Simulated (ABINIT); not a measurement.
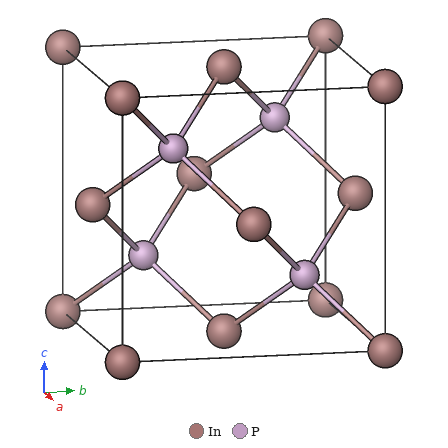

System: InP, space group F-43m (No. 216). The picture shows the conventional cell.

Input file:
```
# Datasets: one volume each
ndtset 7
scalecart1 3*0.9795861087
scalecart2 3*0.9864848297
scalecart3 3*0.9932883884
scalecart4 3*1.0000000000
scalecart5 3*1.0066227096
scalecart6 3*1.0131594038
scalecart7 3*1.0196128224

# Pseudopotentials
pp_dirpath "./"
pseudos "49_In_13_2.5_3.1_pbe_n_v1.0.psp8, 15_P_5_1.8_1.9_pbe_n_v1.0.psp8"

# Structure
acell 3*1.0 Angstrom
rprim
     0.0000000000     2.9305000000     2.9305000000
     2.9305000000     0.0000000000     2.9305000000
     2.9305000000     2.9305000000     0.0000000000
ntypat 2
znucl 49 15
natom 2
typat 1 2
xred
     0.0000000000     0.0000000000     0.0000000000
     0.7500000000     0.7500000000     0.7500000000

# Plane-wave basis
ecut 489.804952 eV

# k points
kptopt 1
ngkpt 3 3 3
nshiftk 1
shiftk 0.0 0.0 0.0

# Exchange and correlation
ixc -428

# Bands and occupations
nband 13
occopt 3
tsmear 0.05 eV

# SCF cycle
nstep 60
toldfe 1.0e-7

# Output
iomode 3
prtwf 0
prtden 0
prteig 0
prtebands 0
prtvol 2
```

Launched with:
```bash
mpirun --bind-to none -np 4 abinit run.abi > log 2>&1
```

Method: plane-wave DFT, no spin polarisation; energies at scaled volumes of the given cell, shape and fractions fixed, counted from the fit's minimum, third-order Birch-Murnaghan fit (ABINIT 10.8.3). Level: HSE06.

- k mesh: 3×3×3
- occupations: Fermi–Dirac
- smearing width: 0.05 eV
- potentials: SPMS NC PBE v1.0
- wave cutoff: 489.8 eV

Predict the energy against volume. The volume takes the values 23.66, 24.16, 24.66, 25.17, 25.67, 26.17, 26.68 Å³/atom.

A third-order Birch–Murnaghan fit gives V0 = 25.30 Å³/atom, B0 = 72.2 GPa and B′ = 4.3. The energy is 26.95 meV/atom at volume 23.66 Å³/atom and 15.43 meV/atom at 26.68 Å³/atom; the lowest computed point is at volume 25.17 Å³/atom (0.29 meV/atom), in a single well.

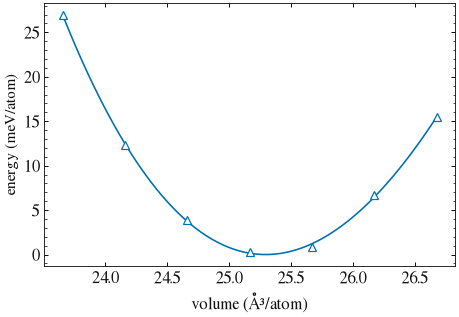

Keep in mind: coarse exchange mesh; coarse k mesh; cutoff too low for stress; libxc hse convention; pressures at fixed basis lie under the slope of the energies; the cutoff is too low for a sound stress, which is left out.

Time and hardware: the HSE06 equation of state behind this (2 atoms in its input) took 4.1 min of wall time on 4 MPI ranks of Arm Neoverse V1. The host was shared, so the time is rough.
